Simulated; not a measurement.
# Magnetic order in a calculation of EuCuBi

EuCuBi (space group P6₃/mmc, No. 194). Collinear spins, LDA+U. Red arrows stand for moments up, blue ones for moments down; the arrows' direction in space is only a way to draw them. Other atoms are drawn small. Thin lines mark a cell that repeats in the calculation.

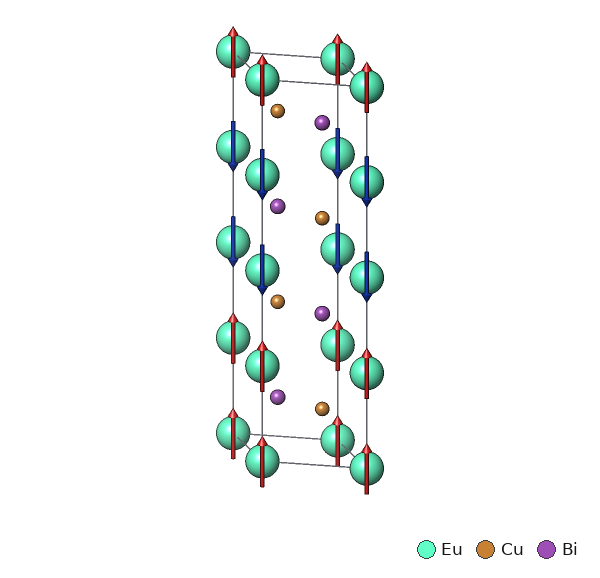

The Eu atoms carry 6.96 μB each, as the program attributes them to the atoms. Counted once each, as many moments point up as down, so the order is antiferromagnetic; the picture shows some atoms more than once. Seen from any one Eu atom, of the 2 Eu at 4.29 Å, 1 is parallel and 1 antiparallel; all six Eu at 4.67 Å are parallel; of the 12 Eu at 6.34 Å, 6 are parallel and 6 antiparallel. Whether this order is the lowest in energy takes runs of other orders to tell.

Run time: 5.1 min on 4 threads of Arm Neoverse V1, shared host (SCF, LDA+U, spin-polarised, EuCuBi, 12 atoms, k-mesh 10×10×3, cutoff 420 eV).
